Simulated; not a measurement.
**Molecular dynamics, with input and output: C₄H₅F₃ (part 1 of 2)**

- system: C₄H₅F₃, SMILES FC1CC(F)C1F
- method: RKS r2SCAN-d4/def2-SVP

The geometry comes from this level: PBE0-D4/def2-TZVP. Figures and captions count atoms from 1; the log counts them from 0 in places.

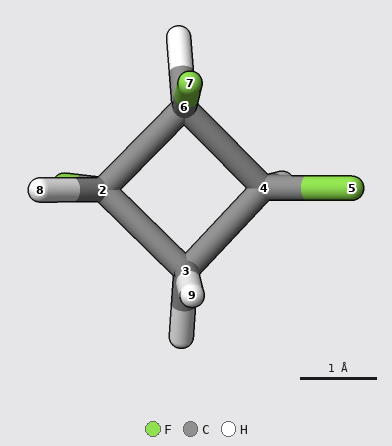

*The structure as given in the input (stick view, seen at an oblique angle; atoms are numbered from 1 in the order of the input).*

## Results in brief

```csv
quantity,value
outcome,finished
mean temperature over the second half,545 K
trajectory,"20 steps, 40 fs"
ensemble,nvt_langevin
temperature in the input,1000 K
time step,2 fs
potential energy (last step),−12362.6374 eV
mean-field energy (last step),−12362.5799 eV
dispersion energy (last step),−0.0575 eV
SCF solution under orbital rotations (last step),stable
largest force (length of the vector) (last step),3.671 eV/Å
dipole moment (last step),1.57 D
hardware,"4 threads of Arm Neoverse V1, 23 GiB of memory available, shared host"
wall time,68 s (CPU time 4.3 min)
peak memory,0.19 GiB
```

## Notes

So short a trajectory is not equilibrated. The logged temperature at the start can lie below the typed one, since it is counted over all degrees of freedom. The temperature stays far from the 1000 K of the thermostat over the second half: the run isn't equilibrated.

## Input file
```yaml
crystal:
  periodic: [false, false, false]
  atoms:
    - {symbol: F, position_ang: [-1.860383, -0.149488, -0.894819]}
    - {symbol: C, position_ang: [-0.904815, 0.543722, -0.184859]}
    - {symbol: C, position_ang: [-0.365105, -0.271570, 0.998937]}
    - {symbol: C, position_ang: [0.749578, -0.764878, 0.073168]}
    - {symbol: F, position_ang: [2.006104, -0.861323, 0.589141]}
    - {symbol: C, position_ang: [0.470772, 0.425611, -0.863760]}
    - {symbol: F, position_ang: [1.244515, 1.508088, -0.534458]}
    - {symbol: H, position_ang: [-1.263271, 1.557197, -0.000451]}
    - {symbol: H, position_ang: [0.039193, 0.394487, 1.762888]}
    - {symbol: H, position_ang: [-1.034379, -1.002292, 1.450003]}
    - {symbol: H, position_ang: [0.496166, -1.708412, -0.417644]}
    - {symbol: H, position_ang: [0.498626, 0.273860, -1.944146]}
basis:
  gaussian: {orbitals: def2-SVP}
hamiltonian: {xc: {name: r2SCAN}, dispersion: d4}
md: {timestep: 2 fs, n_steps: 20, ensemble: nvt_langevin, temperature: 1000, initial_velocities: maxwell_boltzmann, friction: 0.01, seed: 418}
```

Command:
```bash
dft run in.yaml --threads 4 --pin off --events-out ev --progress --plain --max-ram 11315MiB
```

## Log
```
Functional definition: r2SCAN
  name "r2SCAN"
  cite "Furness, Kaplan, Ning, Perdew & Sun, J. Phys. Chem. Lett. 11, 8208 (2020) doi:10.1021/acs.jpclett.0c02405"
  cite "Furness, Kaplan, Ning, Perdew & Sun, J. Phys. Chem. Lett. 11, 9248 (2020) doi:10.1021/acs.jpclett.0c03077"
  parent r2scan
  parameter k0 = 0.174
  parameter k1 = 0.065
  parameter a1 = 4.9479
  exchange = r2scan_x(k0 = k0, k1 = k1, a1 = a1)
  correlation = r2scan_c
1366 factors; their error is unknown
mean field evaluation 1: about -12358.8729 eV, gradient 4.5e1 eV
mean field evaluation 2: about -12357.4625 eV, gradient 5.1e1 eV
mean field evaluation 4: about -12363.5027 eV, gradient 3.4e0 eV
mean field evaluation 8: about -12363.5316 eV, gradient 4.0e-2 eV
mean field evaluation 16: about -12363.4258 eV, gradient 4.0e-4 eV
mean field -12363.42575229 eV, -454.3475161656 hartree, gradient 8.2e-5 eV, S^2 0.000000; 0 other end points of the search recorded, 0 dependent functions left out
the calculation of the forces begins
reference -12363.42576005 eV, -454.3475164508 hartree; 28, 28 occupied and 95, 95 virtual orbitals, 1366 factors
md step     0: t =     0.00 fs  T =   916.7 K  F+E_penalty+E_count = -12363.48368370 eV  E_kin = 1.421860 eV  (28 SCF iters)
these checks for a lower state are left out or cut short: starts, cluster_reference, orbital_swaps, neighbouring_geometries, increment
1366 factors; their error is unknown
mean field -12362.92291501 eV, -454.3290372364 hartree, gradient 1.2e-5 eV, S^2 0.000000; 0 other end points of the search recorded, 0 dependent functions left out
[... from here on the field's lines of each further geometry are left out, up to the last ...]
md step     1: t =     2.00 fs  T =   687.6 K  F+E_penalty+E_count = -12362.98075023 eV  E_kin = 1.066601 eV  (30 SCF iters, 5 dispersion substeps)
md step     2: t =     4.00 fs  T =   542.7 K  F+E_penalty+E_count = -12362.65507772 eV  E_kin = 0.841861 eV  (30 SCF iters, 5 dispersion substeps)
md step     3: t =     6.00 fs  T =   390.5 K  F+E_penalty+E_count = -12362.36428114 eV  E_kin = 0.605769 eV  (30 SCF iters, 5 dispersion substeps)
md step     4: t =     8.00 fs  T =   211.3 K  F+E_penalty+E_count = -12362.11119772 eV  E_kin = 0.327743 eV  (30 SCF iters, 5 dispersion substeps)
md step     5: t =    10.00 fs  T =   418.0 K  F+E_penalty+E_count = -12362.62856992 eV  E_kin = 0.648321 eV  (31 SCF iters, 5 dispersion substeps)
md step     6: t =    12.00 fs  T =   639.7 K  F+E_penalty+E_count = -12362.78144488 eV  E_kin = 0.992263 eV  (30 SCF iters, 5 dispersion substeps)
md step     7: t =    14.00 fs  T =   716.5 K  F+E_penalty+E_count = -12362.94514239 eV  E_kin = 1.111360 eV  (30 SCF iters, 5 dispersion substeps)
md step     8: t =    16.00 fs  T =   604.8 K  F+E_penalty+E_count = -12362.86510344 eV  E_kin = 0.938159 eV  (30 SCF iters, 5 dispersion substeps)
md step     9: t =    18.00 fs  T =   524.0 K  F+E_penalty+E_count = -12362.67107662 eV  E_kin = 0.812823 eV  (30 SCF iters, 5 dispersion substeps)
md step    10: t =    20.00 fs  T =   493.1 K  F+E_penalty+E_count = -12362.65446447 eV  E_kin = 0.764859 eV  (30 SCF iters, 5 dispersion substeps)
md step    11: t =    22.00 fs  T =   424.2 K  F+E_penalty+E_count = -12362.45134426 eV  E_kin = 0.657969 eV  (30 SCF iters, 5 dispersion substeps)
md step    12: t =    24.00 fs  T =   564.3 K  F+E_penalty+E_count = -12362.65139407 eV  E_kin = 0.875327 eV  (30 SCF iters, 5 dispersion substeps)
md step    13: t =    26.00 fs  T =   561.0 K  F+E_penalty+E_count = -12362.58009884 eV  E_kin = 0.870130 eV  (30 SCF iters, 5 dispersion substeps)
md step    14: t =    28.00 fs  T =   467.3 K  F+E_penalty+E_count = -12362.61857427 eV  E_kin = 0.724793 eV  (30 SCF iters, 5 dispersion substeps)
md step    15: t =    30.00 fs  T =   543.9 K  F+E_penalty+E_count = -12362.73481962 eV  E_kin = 0.843650 eV  (30 SCF iters, 5 dispersion substeps)
md step    16: t =    32.00 fs  T =   538.0 K  F+E_penalty+E_count = -12362.74543622 eV  E_kin = 0.834498 eV  (30 SCF iters, 5 dispersion substeps)
md step    17: t =    34.00 fs  T =   609.5 K  F+E_penalty+E_count = -12362.86669422 eV  E_kin = 0.945428 eV  (30 SCF iters, 5 dispersion substeps)
md step    18: t =    36.00 fs  T =   589.4 K  F+E_penalty+E_count = -12362.88385022 eV  E_kin = 0.914284 eV  (48 SCF iters, 5 dispersion substeps)
md step    19: t =    38.00 fs  T =   662.3 K  F+E_penalty+E_count = -12362.78091647 eV  E_kin = 1.027382 eV  (30 SCF iters, 5 dispersion substeps)
the calculation of the forces begins
reference -12362.57986819 eV, -454.3164304984 hartree; 28, 28 occupied and 95, 95 virtual orbitals, 1366 factors
1366 factors; their error is unknown
mean field evaluation 192: about -12357.8398 eV, gradient 4.5e1 eV
mean field -12362.57986027 eV, -454.3164302072 hartree, gradient 1.2e-5 eV, S^2 0.000000; 1 other end points of the search recorded, 0 dependent functions left out
the calculation of the forces begins
reference -12362.57986819 eV, -454.3164304984 hartree; 28, 28 occupied and 95, 95 virtual orbitals, 1366 factors
md step    20: t =    40.00 fs  T =   543.0 K  F+E_penalty+E_count = -12362.63737495 eV  E_kin = 0.842225 eV  (49 SCF iters, 5 dispersion substeps)
```

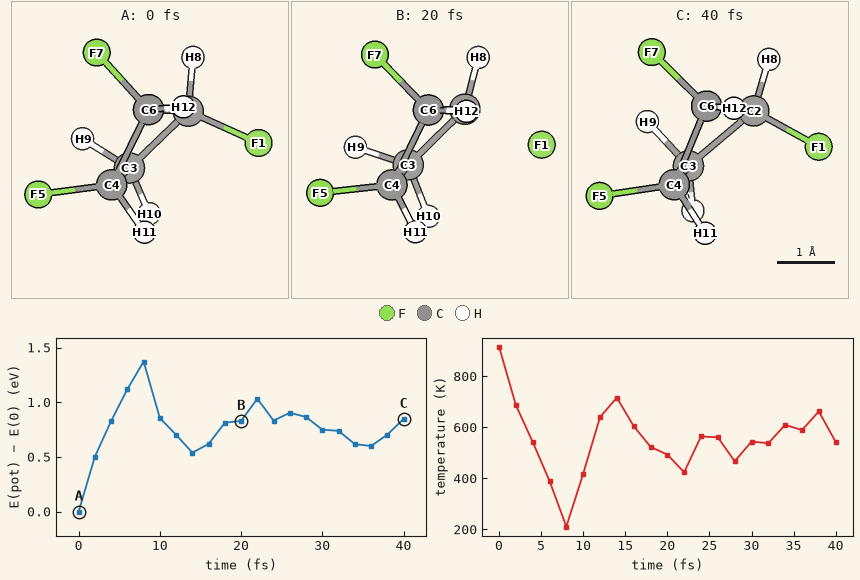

*Frames of the molecular dynamics (ball-and-stick, seen at a tilt) above the curves, on which the letters mark them.*

The trajectory kept here has 21 frames over 40 fs. The temperature starts at 917 K, ranges from 211 to 917 K and averages 545 K over the second half. The potential energy ends 0.846 eV above its first value. After an unweighted best fit of the last frame on the first, the root-mean-square displacement is 0.17 Å, and H10 has moved furthest (0.33 Å).

```
Total energy: -12362.63738288 eV, -454.3185441243 hartree
Atom 0 at    -1.738035    -0.276591    -1.085931 Å, force    -0.676219    -1.446567    -1.454470 eV/Å
Atom 1 at    -0.979794     0.500451    -0.322770 Å, force     1.742837    -0.026007     1.362118 eV/Å
Atom 2 at    -0.457387    -0.277841     1.006465 Å, force     1.171091     1.185643    -1.628235 eV/Å
Atom 3 at     0.783853    -0.732229     0.021285 Å, force     0.339270     0.955176     2.155969 eV/Å
Atom 4 at     2.054203    -0.814229     0.606746 Å, force    -0.862963     0.188007    -0.288273 eV/Å
Atom 5 at     0.579664     0.544377    -0.857212 Å, force    -1.722040    -1.138215     3.035194 eV/Å
Atom 6 at     1.301413     1.605066    -0.381079 Å, force    -0.429120    -0.171638     0.073055 eV/Å
Atom 7 at    -1.556682     1.428065    -0.226378 Å, force     0.454722     0.572310     0.465300 eV/Å
Atom 8 at    -0.171393     0.622853     1.644186 Å, force     0.418551    -1.181288    -0.462857 eV/Å
Atom 9 at    -1.022132    -0.998184     1.673025 Å, force     0.174600     0.518072    -1.126292 eV/Å
Atom 10 at     0.679001    -1.690946    -0.535639 Å, force    -0.651818     0.445847     0.179108 eV/Å
Atom 11 at     0.819822     0.362993    -1.858920 Å, force     0.041090     0.098660    -2.310615 eV/Å
Dipole moment:    -0.317510    -0.051788    -0.059605 e Å
```

## Trajectory as extended XYZ (Å, eV, eV/Å), 21 frames, from step=0 to step=20
```
12
Properties=species:S:1:pos:R:3:forces:R:3 step=0 time_fs=0.0 energy=-12363.48368 temperature=916.7
F    -1.8604   -0.1495   -0.8948   -0.0509  -0.1264  -0.0646
C    -0.9048    0.5437   -0.1849   -0.0457  -0.2516  -0.0994
C    -0.3651   -0.2716    0.9989    0.0372   0.0379  -0.1573
C     0.7496   -0.7649    0.0732    0.1308   0.1354   0.0967
F     2.0061   -0.8613    0.5891    0.1281   0.0636   0.0438
C     0.4708    0.4256   -0.8638    0.0258   0.0669   0.1810
F     1.2445    1.5081   -0.5345    0.1272   0.0858   0.1333
H    -1.2633    1.5572   -0.0005   -0.0923   0.4001   0.0728
H     0.0392    0.3945    1.7629    0.1646   0.1860   0.2124
H    -1.0344   -1.0023    1.4500   -0.2479  -0.2331   0.1641
H     0.4962   -1.7084   -0.4176   -0.1473  -0.3047  -0.1700
H     0.4986    0.2739   -1.9441   -0.0295  -0.0599  -0.4127
12
Properties=species:S:1:pos:R:3:forces:R:3 step=1 time_fs=2.0 energy=-12362.98075 temperature=687.6
F    -1.8440   -0.1500   -0.9019   -1.1027  -0.5579  -0.5686
C    -0.9431    0.5407   -0.1972    1.6351   0.9858   1.0018
C    -0.3705   -0.2859    1.0368   -2.2504  -2.6570  -3.3806
C     0.7662   -0.7629    0.0574   -1.3907  -0.2389   0.7899
F     2.0188   -0.8480    0.5895   -0.2313  -0.2119  -0.4266
C     0.4616    0.4306   -0.8657    0.5419  -0.1129  -2.1610
F     1.2448    1.5061   -0.5289   -0.0632   0.1273   0.3853
H    -1.2553    1.6205   -0.0127    0.0542  -1.0346  -0.1417
H     0.0007    0.3607    1.7179    1.3778   2.3852   2.8186
H    -1.1021   -1.0608    1.4836    1.1692   1.0553  -0.5495
H     0.3778   -1.7167   -0.3898    0.8413   0.3235  -0.0186
H     0.5742    0.3212   -2.0519   -0.5813  -0.0639   2.2508
12
Properties=species:S:1:pos:R:3:forces:R:3 step=2 time_fs=4.0 energy=-12362.65508 temperature=542.7
F    -1.8288   -0.1500   -0.9077   -2.2664  -1.2293  -1.3127
C    -0.9765    0.5427   -0.2092    3.5751   1.1110   1.7550
C    -0.3824   -0.3106    1.0633   -0.7396   0.4688  -2.1648
C     0.7783   -0.7609    0.0407   -2.4413  -0.2983   1.3857
F     2.0279   -0.8327    0.5897   -0.4995  -0.4226  -0.7610
C     0.4574    0.4382   -0.8743    0.7500  -0.1444  -2.1739
F     1.2460    1.5034   -0.5221   -0.1085   0.3014   0.5702
H    -1.2531    1.6312   -0.0456   -0.1713  -0.9606  -0.0164
H     0.0135    0.4138    1.7702    0.0504   0.0691   0.5827
H    -1.1304   -1.0735    1.4879    1.2376   0.9137  -0.4083
H     0.2890   -1.7112   -0.3622    1.5689   0.5145  -0.0941
H     0.6307    0.3730   -2.0846   -0.9554  -0.3234   2.6374
12
Properties=species:S:1:pos:R:3:forces:R:3 step=3 time_fs=6.0 energy=-12362.36428 temperature=390.5
F    -1.8152   -0.1513   -0.9165   -3.0960  -1.8905  -1.9459
C    -0.9986    0.5477   -0.2185    5.1295  -0.1113   2.0622
C    -0.3956   -0.3335    1.0858    1.6855   4.1567  -1.9766
C     0.7863   -0.7581    0.0263   -2.7741   0.2346   2.0108
F     2.0360   -0.8176    0.5875   -0.6882  -0.5410  -0.9716
C     0.4585    0.4455   -0.8888    0.3798  -0.1731  -0.3258
F     1.2458    1.4993   -0.5133    0.0317   0.6149   0.6969
H    -1.2658    1.5911   -0.0891   -0.5682   0.5403   0.3432
H     0.0211    0.4761    1.8385   -0.8501  -1.7690  -1.0681
H    -1.1062   -1.0521    1.4726   -0.0622  -0.4954   0.3885
H     0.2540   -1.6856   -0.3385    1.7017   0.0430  -0.3687
H     0.6404    0.4175   -2.0239   -0.8894  -0.6094   1.1549
12
Properties=species:S:1:pos:R:3:forces:R:3 step=4 time_fs=8.0 energy=-12362.11120 temperature=211.3
F    -1.8057   -0.1555   -0.9292   -3.1641  -2.1108  -2.0613
C    -1.0033    0.5518   -0.2256    5.3269  -0.7443   2.0742
C    -0.4017   -0.3395    1.1024    3.0322   5.6978  -2.9148
C     0.7857   -0.7541    0.0187   -2.1674   1.1640   2.5999
F     2.0432   -0.8063    0.5827   -0.8501  -0.5281  -1.0651
C     0.4634    0.4499   -0.9014   -0.5918  -0.1642   3.9421
F     1.2415    1.4958   -0.5035    0.2547   0.8738   0.6728
H    -1.2993    1.5730   -0.1155   -0.6016   1.1397   0.4936
H     0.0004    0.4881    1.8617   -0.8348  -1.9924  -1.2486
H    -1.0665   -1.0486    1.4666   -1.3061  -1.7273   1.0205
H     0.2836   -1.6600   -0.3312    1.1796  -0.8621  -0.7003
H     0.6106    0.4308   -1.9259   -0.2774  -0.7460  -2.8130
12
Properties=species:S:1:pos:R:3:forces:R:3 step=5 time_fs=10.0 energy=-12362.62857 temperature=418.0
F    -1.8046   -0.1634   -0.9443   -2.3066  -1.6389  -1.4456
C    -0.9894    0.5540   -0.2275    3.7026   0.0803   1.6971
C    -0.3967   -0.3277    1.1092    0.8254   2.3402  -3.5599
C     0.7767   -0.7497    0.0200   -1.2997   1.1124   2.7616
F     2.0495   -0.7990    0.5759   -0.9968  -0.3738  -1.0316
C     0.4672    0.4522   -0.9003   -0.7795  -0.2443   3.3207
F     1.2375    1.4944   -0.4943    0.3334   0.8418   0.4391
H    -1.3434    1.5995   -0.1274    0.0030  -0.1438   0.3893
H    -0.0496    0.4290    1.8429   -0.0001  -0.5480  -0.0391
H    -1.0703   -1.1017    1.4818   -0.0084  -0.1174   0.1557
H     0.3554   -1.6785   -0.3544    0.7527  -0.7793  -0.6035
H     0.5842    0.3972   -1.9420   -0.2260  -0.5291  -2.0839
```
